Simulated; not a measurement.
**Run report: CO, single-point calculation**

- system: CO
- method: RKS PBE0-D4/def2-TZVPPD

The geometry comes from this level: PBE0-D4/def2-TZVP.

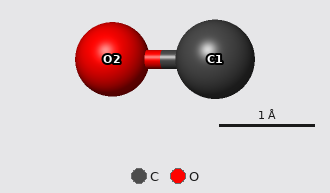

*The structure as given in the input (ball-and-stick view, seen at an oblique angle; atoms are numbered from 1 in the order of the input).*

The input:
```yaml
crystal:
  periodic: [false, false, false]
  atoms:
    - {symbol: C, position_ang: [0.447386, 0.137587, -3.192177]}
    - {symbol: O, position_ang: [0.623706, -0.913809, -2.837171]}
basis:
  gaussian: {orbitals: "def2-TZVPPD.json"}
hamiltonian: {xc: pbe0, dispersion: d4}
output: {orbitals: {seedname: orbitals}}
```

Launch command:
```bash
dft run in.yaml --threads 4 --pin off --events-out ev --progress --plain --max-ram 9574MiB
```

The program's output:
```
Functional definition: PBE0
  name "PBE0"
  cite "Adamo & Barone, J. Chem. Phys. 110, 6158 (1999) doi:10.1063/1.478522"
  cite "Perdew, Burke & Ernzerhof, Phys. Rev. Lett. 77, 3865 (1996) doi:10.1103/PhysRevLett.77.3865"
  parent pbe
  parameter a = 0.25
  parameter kappa = 0.804
  parameter beta = 0.06672455060314922
  exchange = (1 - a)*pbe_x(kappa = kappa, mu = beta*pi^2/3) + a*exact_x
  correlation = pbe_c(beta = beta)
358 factors; their error is unknown
mean field evaluation 1: about -3079.4879 eV, gradient 3.3e1 eV
mean field evaluation 2: about -3075.4014 eV, gradient 6.0e1 eV
mean field evaluation 4: about -3081.1663 eV, gradient 6.7e-1 eV
mean field evaluation 8: about -3081.1802 eV, gradient 1.4e-1 eV
mean field -3081.18019207 eV, -113.2312835595 hartree, gradient 7.0e-5 eV, S^2 0.000000; 0 other end points of the search recorded, 0 dependent functions left out
reference -3081.18021751 eV, -113.2312844945 hartree; 7, 7 occupied and 70, 70 virtual orbitals, 358 factors
Total energy: -3081.18881710 eV, -113.2316005235 hartree
```

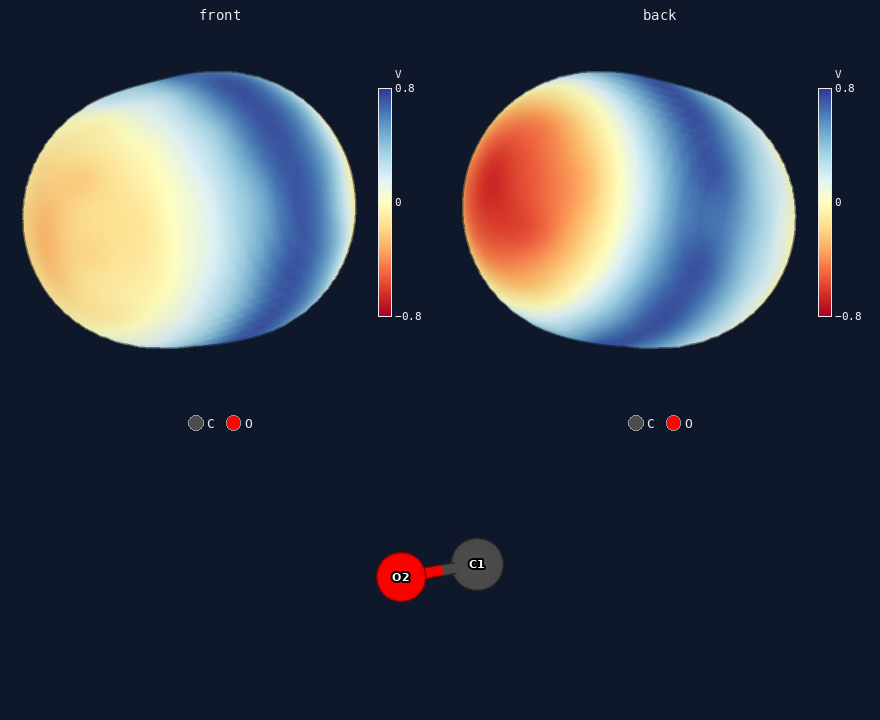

*The molecular electrostatic potential painted on the density surface at 0.002 e/bohr³, seen at a tilt and from behind; the colour scale runs from red (negative) to blue (positive). The bare structure is drawn below in the same view.*

A positive charge is drawn to the negative regions and a negative charge to the positive ones.

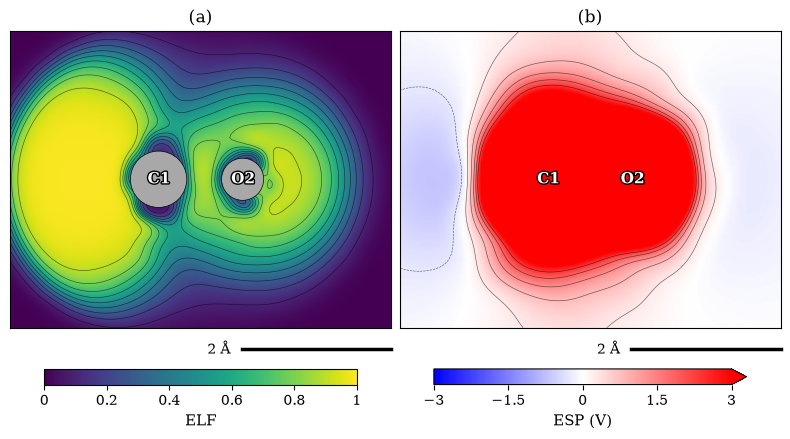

*(a) ELF; (b) molecular electrostatic potential on a plane that holds the molecular axis. Grey discs, where drawn, cover atomic cores.*

The section cuts through C and O sites. C–O (1.12 Å): the ELF peaks at about 0.90 between the atoms (a double or triple bond).

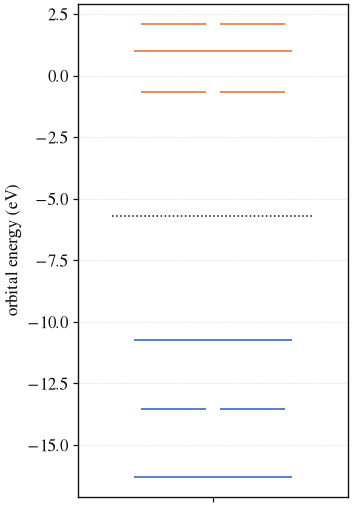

*Orbital energies near the frontier; the dotted line parts filled from empty levels, and levels within 0.02 eV of each other stand side by side.*

Highest filled −10.73 eV, lowest empty −0.68 eV, 10.05 eV apart.

Results in brief:

| quantity | value |
| --- | --- |
| outcome | converged |
| total energy | −3081.1888 eV |
| mean-field energy | −3081.1802 eV |
| dispersion energy | −0.0086 eV |
| SCF solution under orbital rotations | stable |
| HOMO | −10.73 eV |
| LUMO | −0.68 eV |
| hardware | 4 threads of Intel Xeon, 31 GiB of memory available, shared host |
| peak memory | 0.49 GiB |

Run time: the PBE0-D4/def2-TZVPPD run behind this (2 atoms in its input) took 0.25 s on 4 threads of Intel Xeon Platinum 8488C. The machine was shared with other jobs. The program was a development build.
